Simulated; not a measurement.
Molecular dynamics of CH$_{5}$AlBF (part 1 of 2)

The run: molecular dynamics of CH$_{5}$AlBF, SMILES C[BH][AlH][F]. Method and program: RKS BLYP-d4/def2-SVP.

The geometry comes from this level: PBE0-D4/def2-TZVP. Figures and captions count atoms from 1; the log counts them from 0 in places.

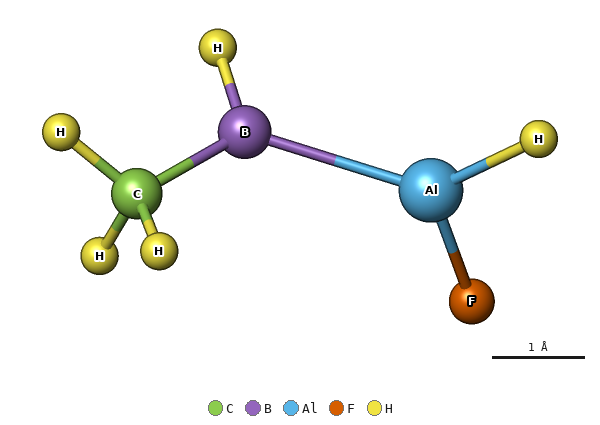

Figure 1. The structure as given in the input (ball-and-stick view, seen at a tilt). Sticks mark near contacts. Bond lengths as drawn: Al–B 2.13 Å, Al–F 1.66 Å, Al–H 1.59 Å, B–C 1.55 Å, B–H 1.20 Å and C–H 1.09 to 1.11 Å.

The input:
```yaml
crystal:
  periodic: [false, false, false]
  atoms:
    - {symbol: C, position_ang: [-0.577871, 1.037856, 0.822116]}
    - {symbol: B, position_ang: [0.405862, 0.459964, -0.233486]}
    - {symbol: Al, position_ang: [0.617410, -1.597670, -0.750000]}
    - {symbol: F, position_ang: [-0.439361, -2.224453, -1.866562]}
    - {symbol: H, position_ang: [-1.446860, 1.310671, 0.193282]}
    - {symbol: H, position_ang: [-0.958802, 0.355755, 1.583369]}
    - {symbol: H, position_ang: [-0.255481, 1.974221, 1.284753]}
    - {symbol: H, position_ang: [1.051449, 1.268502, -0.851095]}
    - {symbol: H, position_ang: [1.692154, -2.631147, -0.199576]}
basis:
  gaussian: {orbitals: def2-SVP}
hamiltonian: {xc: {name: BLYP}, dispersion: d4}
md: {timestep: 1 fs, n_steps: 20, ensemble: nvt_langevin, temperature: 500, initial_velocities: maxwell_boltzmann, friction: 0.01, seed: 485}
```

Hardware: 2 threads of Arm Neoverse V2, 23 GiB of memory available, shared host.

Launched with:
```bash
dft run in.yaml --threads 2 --pin off --events-out ev --progress --plain --max-ram 4352MiB
```

The program's output:
```
Functional definition: BLYP
  name "BLYP"
  cite "Becke, Phys. Rev. A 38, 3098 (1988) doi:10.1103/PhysRevA.38.3098"
  cite "Lee, Yang & Parr, Phys. Rev. B 37, 785 (1988) doi:10.1103/PhysRevB.37.785"
  parameter beta = 0.0042
  parameter a = 0.04918
  parameter b = 0.132
  parameter c = 0.2533
  parameter d = 0.349
  exchange = b88_x(beta = beta)
  correlation = lyp_c(a = a, b = b, c = c, d = d)
943 factors; their error is unknown
mean field evaluation 1: about -11092.4749 eV, gradient 6.5e1 eV
mean field evaluation 2: about -11065.5236 eV, gradient 1.3e2 eV
mean field evaluation 4: about -11102.3156 eV, gradient 9.8e0 eV
mean field evaluation 8: about -11102.4730 eV, gradient 1.4e-1 eV
mean field evaluation 16: about -11102.4730 eV, gradient 4.4e-5 eV
mean field -11102.47303175 eV, -408.0083583903 hartree, gradient 4.4e-5 eV, S^2 0.000000; 0 other end points of the search recorded, 0 dependent functions left out
the calculation of the forces begins
reference -11102.47337705 eV, -408.0083710799 hartree; 19, 19 occupied and 66, 66 virtual orbitals, 943 factors
md step     0: t =     0.00 fs  T =   444.4 K  F+E_penalty+E_count = -11102.75516138 eV  E_kin = 0.517040 eV  (25 SCF iters)
these checks for a lower state are left out or cut short: starts, cluster_reference, orbital_swaps, neighbouring_geometries, increment
943 factors; their error is unknown
mean field -11102.46304861 eV, -408.0079915167 hartree, gradient 1.6e-5 eV, S^2 0.000000; 0 other end points of the search recorded, 0 dependent functions left out
[... from here on the field's lines of each further geometry are left out, up to the last ...]
md step     1: t =     1.00 fs  T =   428.6 K  F+E_penalty+E_count = -11102.74494941 eV  E_kin = 0.498552 eV  (27 SCF iters, 5 dispersion substeps)
md step     2: t =     2.00 fs  T =   304.2 K  F+E_penalty+E_count = -11102.66483909 eV  E_kin = 0.353840 eV  (27 SCF iters, 5 dispersion substeps)
md step     3: t =     3.00 fs  T =   215.8 K  F+E_penalty+E_count = -11102.56871071 eV  E_kin = 0.251106 eV  (28 SCF iters, 5 dispersion substeps)
md step     4: t =     4.00 fs  T =   173.6 K  F+E_penalty+E_count = -11102.50306974 eV  E_kin = 0.201904 eV  (28 SCF iters, 5 dispersion substeps)
md step     5: t =     5.00 fs  T =   138.1 K  F+E_penalty+E_count = -11102.49944001 eV  E_kin = 0.160613 eV  (27 SCF iters, 5 dispersion substeps)
md step     6: t =     6.00 fs  T =   187.4 K  F+E_penalty+E_count = -11102.54705885 eV  E_kin = 0.218047 eV  (27 SCF iters, 5 dispersion substeps)
md step     7: t =     7.00 fs  T =   214.6 K  F+E_penalty+E_count = -11102.59063558 eV  E_kin = 0.249616 eV  (27 SCF iters, 5 dispersion substeps)
md step     8: t =     8.00 fs  T =   222.8 K  F+E_penalty+E_count = -11102.59692921 eV  E_kin = 0.259136 eV  (27 SCF iters, 5 dispersion substeps)
md step     9: t =     9.00 fs  T =   220.8 K  F+E_penalty+E_count = -11102.57266844 eV  E_kin = 0.256908 eV  (27 SCF iters, 5 dispersion substeps)
md step    10: t =    10.00 fs  T =   206.3 K  F+E_penalty+E_count = -11102.55881641 eV  E_kin = 0.239970 eV  (27 SCF iters, 5 dispersion substeps)
md step    11: t =    11.00 fs  T =   257.7 K  F+E_penalty+E_count = -11102.59137123 eV  E_kin = 0.299827 eV  (27 SCF iters, 5 dispersion substeps)
md step    12: t =    12.00 fs  T =   306.1 K  F+E_penalty+E_count = -11102.64044615 eV  E_kin = 0.356073 eV  (29 SCF iters, 5 dispersion substeps)
md step    13: t =    13.00 fs  T =   331.4 K  F+E_penalty+E_count = -11102.65433065 eV  E_kin = 0.385501 eV  (29 SCF iters, 5 dispersion substeps)
md step    14: t =    14.00 fs  T =   309.9 K  F+E_penalty+E_count = -11102.61599079 eV  E_kin = 0.360551 eV  (30 SCF iters, 5 dispersion substeps)
md step    15: t =    15.00 fs  T =   278.8 K  F+E_penalty+E_count = -11102.57100006 eV  E_kin = 0.324389 eV  (29 SCF iters, 5 dispersion substeps)
md step    16: t =    16.00 fs  T =   316.0 K  F+E_penalty+E_count = -11102.56074928 eV  E_kin = 0.367642 eV  (29 SCF iters, 5 dispersion substeps)
md step    17: t =    17.00 fs  T =   365.5 K  F+E_penalty+E_count = -11102.58169962 eV  E_kin = 0.425229 eV  (29 SCF iters, 5 dispersion substeps)
md step    18: t =    18.00 fs  T =   391.4 K  F+E_penalty+E_count = -11102.58536759 eV  E_kin = 0.455292 eV  (28 SCF iters, 5 dispersion substeps)
md step    19: t =    19.00 fs  T =   331.8 K  F+E_penalty+E_count = -11102.54104386 eV  E_kin = 0.386053 eV  (28 SCF iters, 5 dispersion substeps)
the calculation of the forces begins
reference -11102.20180445 eV, -407.9983909707 hartree; 19, 19 occupied and 66, 66 virtual orbitals, 943 factors
943 factors; their error is unknown
mean field evaluation 192: about -11102.2015 eV, gradient 1.8e-3 eV
mean field -11102.20145847 eV, -407.9983782565 hartree, gradient 1.8e-5 eV, S^2 0.000000; 1 other end points of the search recorded, 0 dependent functions left out
the calculation of the forces begins
reference -11102.20180445 eV, -407.9983909707 hartree; 19, 19 occupied and 66, 66 virtual orbitals, 943 factors
md step    20: t =    20.00 fs  T =   295.9 K  F+E_penalty+E_count = -11102.48273496 eV  E_kin = 0.344266 eV  (28 SCF iters, 5 dispersion substeps)
```

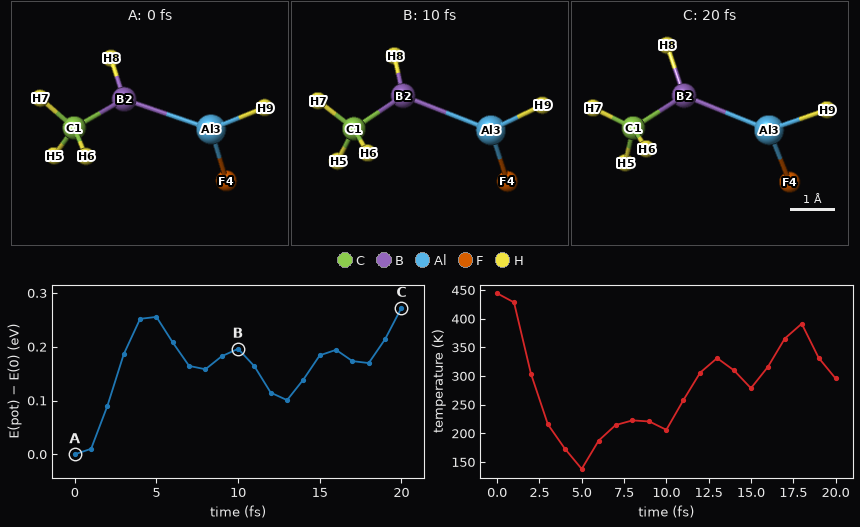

Figure 2. Frames of the molecular dynamics (ball-and-stick, seen at a tilt) above the curves, on which the letters mark them. The trajectory kept here has 21 frames over 20 fs. The temperature starts at 444 K, ranges from 138 to 444 K and averages 308 K over the second half. The potential energy ends 0.272 eV above its first value. After an unweighted best fit of the last frame on the first, the root-mean-square displacement is 0.21 Å, and H8 has moved furthest (0.34 Å).

```
Total energy: -11102.48308093 eV, -408.0087276908 hartree
Atom 0 at    -0.506158     1.045405     0.828158 Å, force     0.976297    -1.788981    -0.855617 eV/Å
Atom 1 at     0.544053     0.459846    -0.227212 Å, force     0.691835     1.788942     0.522456 eV/Å
Atom 2 at     0.586969    -1.597130    -0.757811 Å, force     0.277954    -0.845779    -0.537862 eV/Å
Atom 3 at    -0.456788    -2.310287    -1.912851 Å, force     0.138318     0.433900     0.360120 eV/Å
Atom 4 at    -1.400381     1.010413     0.220159 Å, force    -1.281249    -0.149679    -0.639956 eV/Å
Atom 5 at    -0.716406     0.402406     1.684214 Å, force    -0.209705    -0.503900     0.413240 eV/Å
Atom 6 at    -0.441920     2.040306     1.163815 Å, force     0.568074     1.952238     0.558280 eV/Å
Atom 7 at     1.388540     1.380661    -0.639378 Å, force    -0.914745    -1.319984     0.121140 eV/Å
Atom 8 at     1.644574    -2.752536    -0.273949 Å, force    -0.246778     0.433243     0.058200 eV/Å
Dipole moment:    -0.066139     0.378278     0.324697 e Å
```

Trajectory as extended XYZ (Å, eV, eV/Å), 21 frames, from step=0 to step=20:
```
9
Properties=species:S:1:pos:R:3:forces:R:3 step=0 time_fs=0.0 energy=-11102.75516 temperature=444.4
C    -0.5779    1.0379    0.8221    0.2352  -0.1497  -0.0648
B     0.4059    0.4600   -0.2335    0.0181  -0.3256  -0.0228
Al    0.6174   -1.5977   -0.7500    0.4991   0.4541   0.5730
F    -0.4394   -2.2245   -1.8666   -0.5929  -0.4006  -0.6389
H    -1.4469    1.3107    0.1933   -0.4012   0.1318  -0.2942
H    -0.9588    0.3558    1.5834   -0.2189  -0.3472   0.3903
H    -0.2555    1.9742    1.2848    0.1514   0.4948   0.2373
H     1.0514    1.2685   -0.8511    0.2170   0.2589  -0.2176
H     1.6922   -2.6311   -0.1996    0.0922  -0.1164   0.0377
9
Properties=species:S:1:pos:R:3:forces:R:3 step=1 time_fs=1.0 energy=-11102.74495 temperature=428.6
C    -0.5733    1.0350    0.8174   -0.1248   0.7092   0.4744
B     0.4142    0.4640   -0.2210    0.4813  -0.0538  -0.8174
Al    0.6128   -1.5994   -0.7546    0.7265   0.5305   0.8145
F    -0.4416   -2.2247   -1.8651   -0.7048  -0.4666  -0.7634
H    -1.4833    1.2943    0.2141    0.0821   0.0898  -0.1097
H    -0.9528    0.3541    1.5900   -0.0524  -0.2565   0.2773
H    -0.2410    1.9934    1.2974   -0.1817  -0.2380  -0.1670
H     1.0853    1.2763   -0.8872   -0.2396  -0.2416   0.3144
H     1.7008   -2.6263   -0.1926    0.0135  -0.0730  -0.0231
9
Properties=species:S:1:pos:R:3:forces:R:3 step=2 time_fs=2.0 energy=-11102.66484 temperature=304.2
C    -0.5689    1.0330    0.8131   -0.6098   1.3176   0.9031
B     0.4233    0.4682   -0.2096    0.7890   0.0396  -1.4603
Al    0.6092   -1.6017   -0.7584    0.9145   0.6332   1.0266
F    -0.4424   -2.2259   -1.8640   -0.8080  -0.5264  -0.8768
H    -1.5194    1.2812    0.2297    0.6351   0.0277   0.1054
H    -0.9465    0.3511    1.5978    0.1067  -0.1240   0.1174
H    -0.2258    2.0097    1.3078   -0.4444  -0.7610  -0.4630
H     1.1141    1.2816   -0.9193   -0.5476  -0.5491   0.7143
H     1.7070   -2.6206   -0.1858   -0.0355  -0.0576  -0.0666
9
Properties=species:S:1:pos:R:3:forces:R:3 step=3 time_fs=3.0 energy=-11102.56871 temperature=215.8
C    -0.5642    1.0323    0.8098   -1.1308   1.5857   1.2046
B     0.4330    0.4723   -0.2003    0.9185  -0.0195  -1.8868
Al    0.6067   -1.6040   -0.7613    1.0373   0.7507   1.1806
F    -0.4425   -2.2270   -1.8637   -0.8854  -0.5735  -0.9612
H    -1.5512    1.2706    0.2410    1.1447  -0.0345   0.2894
H    -0.9410    0.3475    1.6069    0.2574   0.0412  -0.0827
H    -0.2144    2.0193    1.3121   -0.5970  -1.0080  -0.6060
H     1.1356    1.2794   -0.9421   -0.6963  -0.6638   0.9502
H     1.7121   -2.6118   -0.1811   -0.0486  -0.0784  -0.0882
9
Properties=species:S:1:pos:R:3:forces:R:3 step=4 time_fs=4.0 energy=-11102.50307 temperature=173.6
C    -0.5602    1.0323    0.8078   -1.5378   1.5306   1.3366
B     0.4436    0.4767   -0.1937    0.9148  -0.1515  -2.1274
Al    0.6043   -1.6059   -0.7636    1.1351   0.8418   1.2910
F    -0.4423   -2.2286   -1.8647   -0.9367  -0.6057  -1.0149
H    -1.5756    1.2584    0.2519    1.4888  -0.0680   0.3814
H    -0.9338    0.3439    1.6154    0.3736   0.1762  -0.2491
H    -0.2115    2.0196    1.3073   -0.6271  -0.9648  -0.5824
H     1.1521    1.2719   -0.9557   -0.7454  -0.6635   1.0706
H     1.7183   -2.6037   -0.1788   -0.0652  -0.0951  -0.1058
9
Properties=species:S:1:pos:R:3:forces:R:3 step=5 time_fs=5.0 energy=-11102.49944 temperature=138.1
C    -0.5577    1.0331    0.8065   -1.6802   1.2402   1.2548
B     0.4540    0.4817   -0.1892    0.8131  -0.3220  -2.2006
Al    0.6027   -1.6070   -0.7657    1.2238   0.8683   1.3639
F    -0.4422   -2.2309   -1.8666   -0.9532  -0.6152  -1.0292
H    -1.5848    1.2438    0.2636    1.5496  -0.0491   0.3387
H    -0.9241    0.3439    1.6188    0.4081   0.1803  -0.2657
H    -0.2182    2.0109    1.2955   -0.5370  -0.6457  -0.4140
H     1.1625    1.2615   -0.9588   -0.7105  -0.5809   1.0863
H     1.7266   -2.6006   -0.1778   -0.1137  -0.0760  -0.1343
9
Properties=species:S:1:pos:R:3:forces:R:3 step=6 time_fs=6.0 energy=-11102.54706 temperature=187.4
C    -0.5564    1.0341    0.8061   -1.5391   0.7351   0.9295
B     0.4645    0.4869   -0.1875    0.6076  -0.5304  -2.0903
Al    0.6020   -1.6079   -0.7676    1.2431   0.8776   1.3673
F    -0.4429   -2.2335   -1.8695   -0.9228  -0.5993  -0.9930
H    -1.5770    1.2294    0.2736    1.3197  -0.0024   0.1830
H    -0.9103    0.3470    1.6167    0.3541   0.0553  -0.1268
H    -0.2328    1.9958    1.2773   -0.3300  -0.0532  -0.1025
H     1.1676    1.2488   -0.9511   -0.5863  -0.4126   0.9850
H     1.7333   -2.5974   -0.1773   -0.1463  -0.0701  -0.1521
```

The run behind this (9 atoms in its input) needed 22 s of wall time on 2 threads of Arm Neoverse V2. The machine was shared with other jobs. The program was a development build.
